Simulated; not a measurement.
# Run report: CuGe₈, geometry relaxation (part 1 of 3)

- system: CuGe₈ (slab, 9 atoms in the cell)
- method: DFT PBEsol, scalar-relativistic, plane waves, PAW, no spin polarisation

The structure derives from a Materials Project entry. The input holds or restrains some coordinates. Forces given for the steps count only the free coordinates. It belongs to a series of runs on one base structure; here: Cu put at a hollow Ge-Ge site. Figures and captions count atoms from 1; the log counts them from 0 in places.

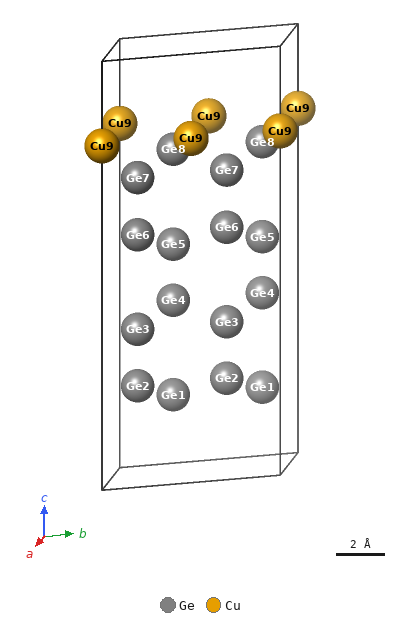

Fig. 1: The starting structure (spheres-only view of the 1 × 2 repeat of the cell, with the vacuum cut short, seen slightly off an axis; atoms are numbered from 1 in the order of the input). An atom can appear more than once, as a periodic image.

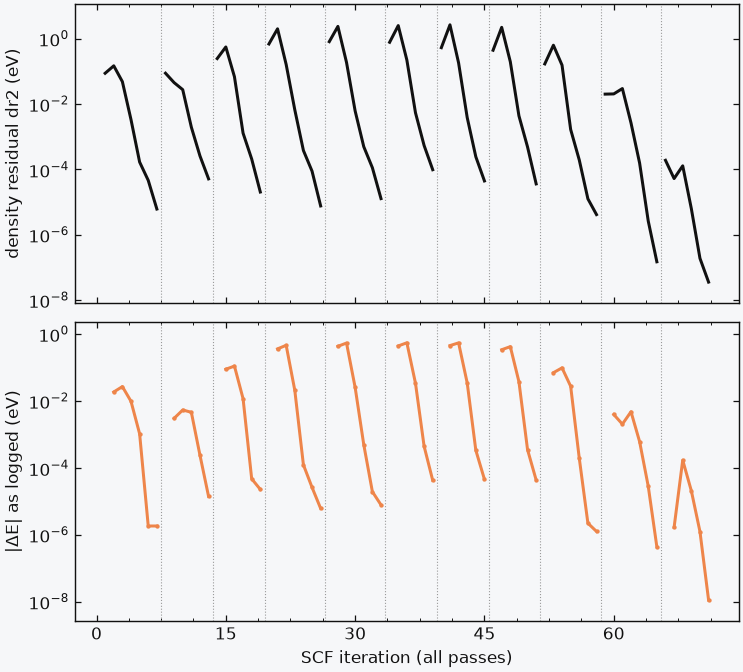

Fig. 2: Convergence of the self-consistent field: density residual dr2 and size of the energy change against the SCF iteration. The dotted lines part the SCF passes of the relaxation: geometry steps, rejected trials and re-solves on a re-selected basis. The 11 passes take 6 to 7 iterations each, 71 in all.

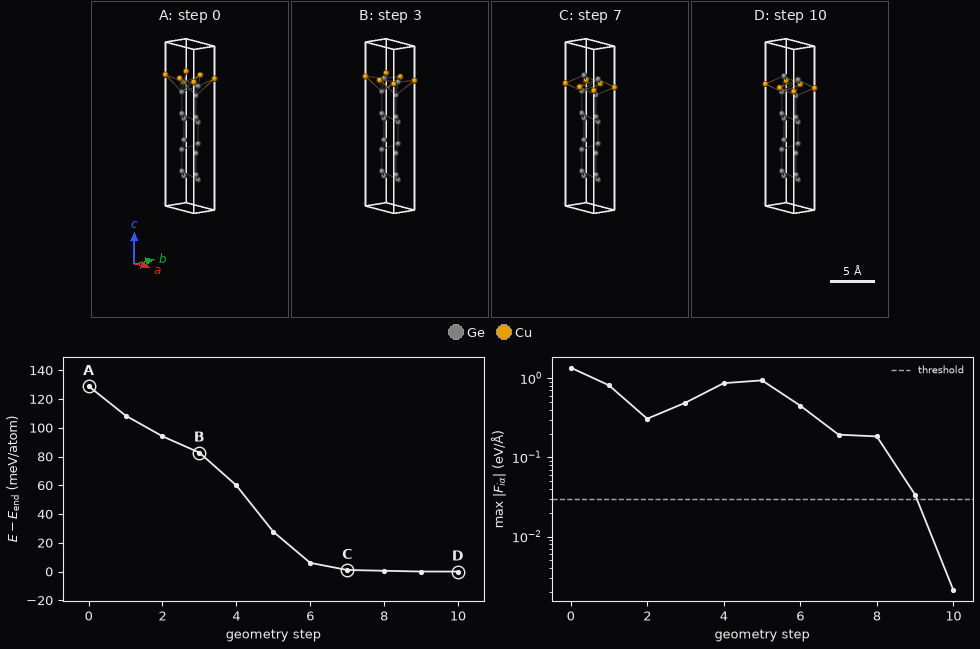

Fig. 3: Frames of the restrained relaxation (ball-and-stick view of the 2 × 1 repeat of the cell, with the vacuum cut short, seen slightly off an axis) above the curves, on which the letters mark them (the first geometry is step 0 here and step 1 in the log).

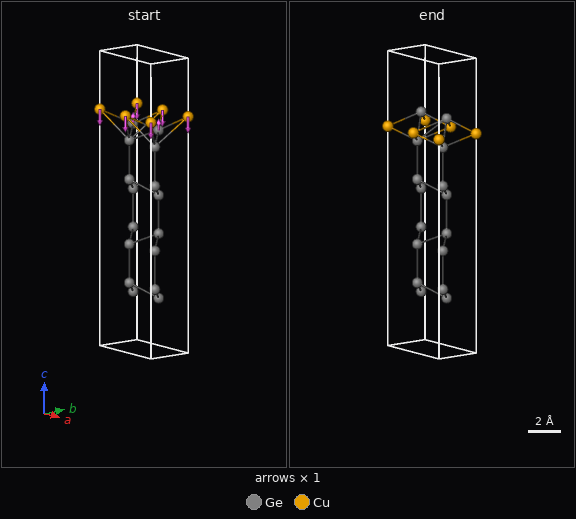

Fig. 4: Before (left) and after (right) the restrained relaxation, at one scale (ball-and-stick view of the 2 × 1 repeat of the cell, with the vacuum cut short, seen slightly off an axis). The pink arrows give the displacements, at true length. The largest move is that of Cu9, 1.08 Å. By element the largest moves are Cu 1.08 Å, Ge 0.75 Å. The cell doesn't change. Distances before and after: Ge7–Cu9 2.941 → 2.433 Å, Ge7–Ge8 2.443 → 2.799 Å, Ge8–Cu9 2.523 → 2.447 Å, Ge6–Ge7 2.500 → 2.470 Å. Among the angles that change: Ge7–Cu9–Ge8 117.9° → 179.0°, Ge7–Ge8–Cu9 175.3° → 126.1°, Ge7–Cu9–Ge7 85.6° → 110.5°. Over 10 geometry steps the energy falls by 129 meV per atom. The largest force component goes from 1.4 to 0.0021 eV/Å. (Atoms are counted from 1 in the order of the input.)

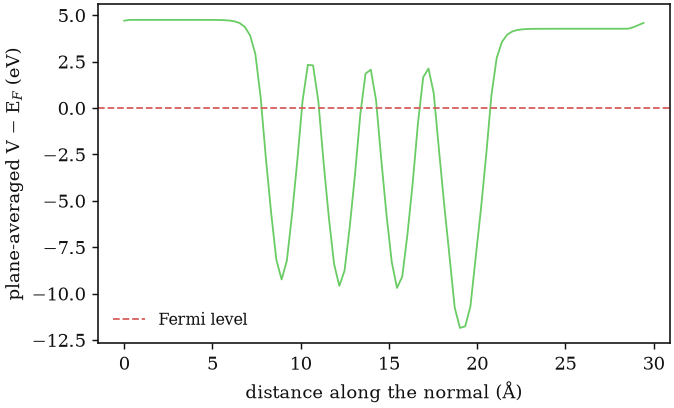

Fig. 5: Plane average of the electrostatic potential energy of an electron across the cell, from the Fermi level. The vacuum level lies 4.27 eV above the Fermi level on the upper side and 4.75 eV on the lower.

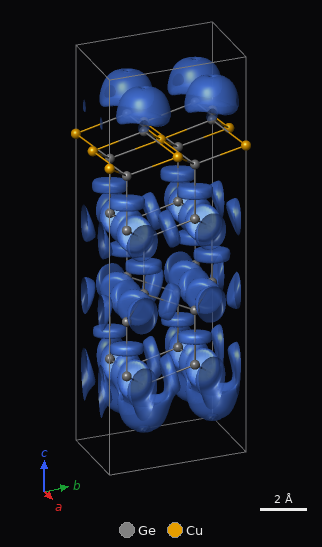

Fig. 6: Isosurface of the electron localisation function at 0.55 (blue), seen slightly off an axis. Core shells and regions of very low density are left out. Sticks mark near contacts. Values along the shortest contacts: Cu–Ge (2.43 Å): the ELF is about 0.45 at the midpoint, which marks nearly free electrons, as in a simple metal. Core electrons are frozen (PAW), so the fields are smoothed inside the atomic spheres.

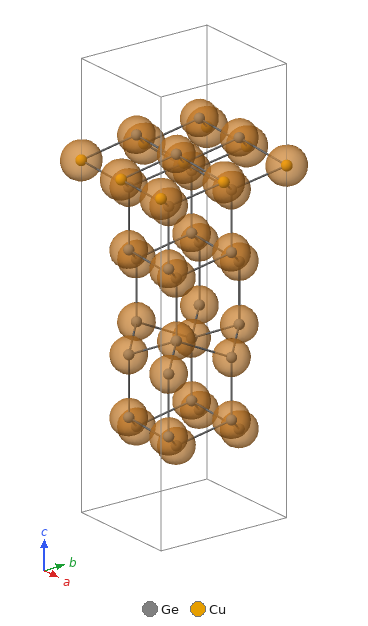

Fig. 7: Isosurface of the valence charge density (pseudo) at 1 e/Å³ (orange), seen slightly off an axis. Sticks mark near contacts. At this value the density breaks into separate islands; it holds about 70 % of the electrons treated as valence (semicore included). It is pinched off along the Cu–Ge (2.43 Å) and Ge–Ge (2.45 Å) contacts. On the grid the lowest density along these lines, outside the cores, is 0.41 e/Å³ (Cu–Ge, 2.43 Å) and 0.49 e/Å³ (Ge–Ge, 2.45 Å).

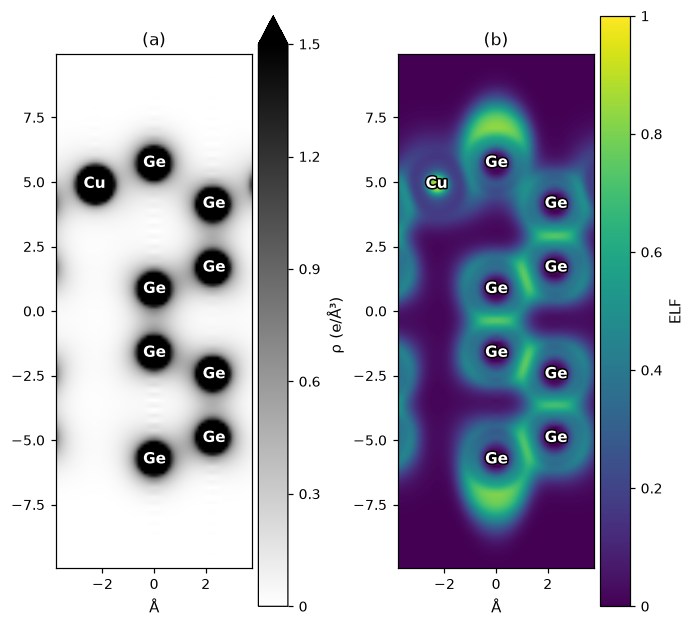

Fig. 8: (a) valence electron density; (b) ELF on the (110) plane of the calculation cell, a cut from vacuum to vacuum. The section cuts through Ge and Cu sites. Cu–Ge (2.45 Å): ρ at the midpoint is about 0.39 e/Å³; the ELF is about 0.40 at the midpoint, which marks metallic bonding. Ge–Ge (2.45 Å): the density is about 0.49 e/Å³ at the midpoint; the ELF peaks at about 0.75 between the atoms (a shared electron pair). The density dies away to nearly zero in the vacuum. The strong features right at Cu lie inside the PAW spheres (semicore, d or f shells) and say nothing about bonding.

These pictures come from the run below.

Input
```yaml
crystal:
  lattice:
    - [3.9969678642, 0.0, 0.0]
    - [-1.9984839321, 3.4614757085, 0.0]
    - [0.0, 0.0, 29.7245268571]
  atoms:
    - { symbol: Ge, position: [0.3333333333, 0.6666666667, 0.2859591354] }
    - { symbol: Ge, position: [0.6666666667, 0.3333333333, 0.3138815026] }
    - { symbol: Ge, position: [0.6666666667, 0.3333333333, 0.3969174219] }
    - { symbol: Ge, position: [0.3333333333, 0.6666666667, 0.4248397892] }
    - { symbol: Ge, position: [0.3333333333, 0.6666666667, 0.5073401278] }
    - { symbol: Ge, position: [0.6666666667, 0.3333333333, 0.5359258669] }
    - { symbol: Ge, position: [0.6666666667, 0.3333333333, 0.6200200157] }
    - { symbol: Ge, position: [0.3333333333, 0.6666666667, 0.6470190375] }
    - { symbol: Cu, position: [0.0, 0.0, 0.6813341338] }
basis:
  ecutwfc: 420
kpoints:
  mp_grid: { grid: [9, 9, 1] }
hamiltonian:
  xc: pbesol
scf:
  occupations: { method: gaussian, width: 0.1 }
output:
  forces: true
  eigenvalues: true
  write_density: true
  write_potential: true
  elf: true
  volumetric_format: npy
relax:
  adjacent_minimum: "off"
  f_tol: 0.03
  max_steps: 70
  constraints: [{ sites: [0, 1, 2, 3] }]
efield:
  axis: 3
  dipole_correction: true
  ramp_width: 0.04
```

Launched with:
```bash
dft run input.yaml --threads 2 --pin off --max-ram 5120MiB --backend cpu --events-out ev --progress --plain --runs-dir out
```

What the program printed
```
Engine: dft, aarch64-unknown-linux-gnu
Pseudopotentials: kind: paw
Pseudopotential: Ge, paw, valence charge 14, recommended cutoff 420 eV (normal), Ge.paw
Pseudopotential: Cu, paw, valence charge 19, recommended cutoff 420 eV (normal), Cu.paw
Functional definition: PBEsol
  exchange = pbesol_x
  correlation = pbesol_c
Crystal: 9 atoms, lattice volume = 411.251 Å³
Basis set: ecut = 420 eV, 8091 PW (Γ), exchange–correlation on 54×54×400 points (8 copies of the dense FFT grid, shifted against one another)
Bands: 79, of which v1, the nominal top of the filled ones, is band 66 counted from 1 (65 counted from 0)
Symmetry: 6 space group operations
Space group: P3m1 (ITA 156), of the structure as read, at distance tolerance 7.4e-5 Å
k-points: 12 of 81 (time reversal used)
Non-local potential: Ge, projectors of the file, l = 0: 2, l = 1: 2, l = 2: 3, l = 3: 1
Non-local potential: Cu, projectors of the file, l = 0: 3, l = 1: 2, l = 2: 3, l = 3: 1
PAW form: soft (Blöchl's): semilocal exchange-correlation on the pseudo side does not see the compensation charge
PAW frozen core: Ge, regenerated for the run's functional, and the local potential with it (the file was generated under x = pbe(κ = 0.804, μ = 0.2195149727645171), c = pbe(β = 0.06672455060314922))
PAW frozen core: Cu, regenerated for the run's functional, and the local potential with it (the file was generated under x = pbe(κ = 0.804, μ = 0.2195149727645171), c = pbe(β = 0.06672455060314922))
PAW one-centre angular grid: Ge, 590 points (default); XC on 64 Gauss nodes
PAW one-centre angular grid: Cu, 590 points (default); XC on 64 Gauss nodes
Initial density: superposition of atomic densities (neutral atoms: chi_scale 0, normalization atom), corrected by the library's trained network
Initial wavefunctions: pseudopotential atomic-orbital guess
Functional: x = pbesol(κ = 0.804, μ = 0.12345679012345678), c = pbesol(β = 0.046)
SCF iter   1: F=—  HF=-40613.622355 eV  |F-HF|=—  |Δ(HF+E_count)|=         —  Δρ=4.09e-3  dr2=8.70e-2  ethr=1.77e-3  p=0.028 e·Å  D=1.24e-2 V/Å  ΔV_dip=-0.37 eV  dr2_dipole=4.60e-3  V_vac-E_F(+/−)=4.48/4.85 eV  ⟨swp⟩=7.1  Hψ=3625  notcnv=0  defer=4
efield: sawtooth ramp at fractional position 0.9636 (placed from the atoms, in the widest stretch of the axis that holds none; the zero of the levels goes with the place), width 0.0400; the density the first Hamiltonian is built on has a dipole p = 0.028 e·Å; the dipole correction subtracts the counter field D = 1.24e-2 V/Å, which shifts the + side's vacuum level by -0.37 eV against the − side's; the planar-averaged density in the ramp window peaks in size at 2.0e-5 e/Å³
preconditioner: auto → LDOS  [metal: Δε(μ)=0.027 eV  Ē_g=20.831 eV  σ=0.100 eV  W_gap=0.15  n_scr=98 (ndim 8)  ℏωp=20.3 eV  f_vac=0.512  D(μ)=4.70/eV (n_scr^D=12)  β→1.0]
SCF iter   2: F=—  HF=-40613.640848 eV  |F-HF|=—  |Δ(HF+E_count)|=   1.85e-2  Δρ=7.10e-3  dr2=1.47e-1  ethr=6.64e-5  p=-0.000 e·Å  D=-1.51e-5 V/Å  ΔV_dip=0.00 eV  dr2_dipole=8.98e-6  V_vac-E_F(+/−)=4.80/4.80 eV  ⟨swp⟩=2.1  Hψ=1958  notcnv=0  defer=84
SCF iter   3: F=—  HF=-40613.614040 eV  |F-HF|=—  |Δ(HF+E_count)|=   2.68e-2  Δρ=4.39e-3  dr2=4.81e-2  ethr=6.64e-5  p=0.025 e·Å  D=1.12e-2 V/Å  ΔV_dip=-0.33 eV  dr2_dipole=4.11e-7  V_vac-E_F(+/−)=4.44/4.78 eV  ⟨swp⟩=2.0  Hψ=1728  notcnv=0  defer=84
SCF iter   4: F=—  HF=-40613.604296 eV  |F-HF|=—  |Δ(HF+E_count)|=   9.74e-3  Δρ=9.81e-4  dr2=3.32e-3  ethr=3.67e-5  p=0.020 e·Å  D=8.71e-3 V/Å  ΔV_dip=-0.26 eV  dr2_dipole=4.37e-5  V_vac-E_F(+/−)=4.51/4.77 eV  ⟨swp⟩=2.0  Hψ=1338  notcnv=0  defer=23
SCF iter   5: F=—  HF=-40613.603251 eV  |F-HF|=—  |Δ(HF+E_count)|=   1.04e-3  Δρ=1.66e-4  dr2=1.67e-4  ethr=2.54e-6  p=0.016 e·Å  D=7.09e-3 V/Å  ΔV_dip=-0.21 eV  dr2_dipole=4.00e-6  V_vac-E_F(+/−)=4.55/4.76 eV  ⟨swp⟩=2.0  Hψ=1638  notcnv=0  defer=23
SCF iter   6: F=—  HF=-40613.603253 eV  |F-HF|=—  |Δ(HF+E_count)|=   1.82e-6  Δρ=6.13e-5  dr2=4.59e-5  ethr=1.28e-7  p=0.015 e·Å  D=6.77e-3 V/Å  ΔV_dip=-0.20 eV  dr2_dipole=1.47e-5  V_vac-E_F(+/−)=4.54/4.74 eV  ⟨swp⟩=2.0  Hψ=1142  notcnv=0  defer=23
SCF iter   7: F=-40613.603247 eV  HF=-40613.603251 eV  |F-HF|=4.06e-6  |Δ(HF+E_count)|=   1.82e-6  Δρ=3.10e-5  dr2=6.09e-6  ethr=1.72e-8  p=0.015 e·Å  D=6.45e-3 V/Å  ΔV_dip=-0.19 eV  dr2_dipole=1.14e-7  V_vac-E_F(+/−)=4.55/4.74 eV  ⟨swp⟩=18.9  Hψ=9662  notcnv=0
SCF 1 converged in 7 iterations: F = -40613.603247 eV  dr2 = 6.09e-6
  greatest PAW one-centre occupation: 1.000 electrons in one spin orbital (limit 2), on the Cu atom at site 8 (counted from 0), in its partial waves of l = 0
relax step   1: F+E_penalty+E_count = -40613.60324735 eV  Δ(F+E_penalty+E_count) = +0.000e0 eV  max|allowed force component| = 1.359e0 eV/Å  Δτ_max = 0.0000 Å  (7 SCF iters, dr2 threshold 2.25e-5 eV, accepted)
Initial density: handed on by an earlier stage of this run
Initial wavefunctions: those handed on with the density
iter 1 solved again at ethr=9.31e-5 eV; its pass at ethr=3.10e-3 eV (dr2=1.22e-1 eV) is discarded
```

Cost: the PBEsol relaxation behind this (9 atoms in its input) needed 4.9 min of wall time on 2 threads of Arm Neoverse V2, with a peak memory of 0.89 GiB. The host was shared, so the time is rough. The program was a development build.
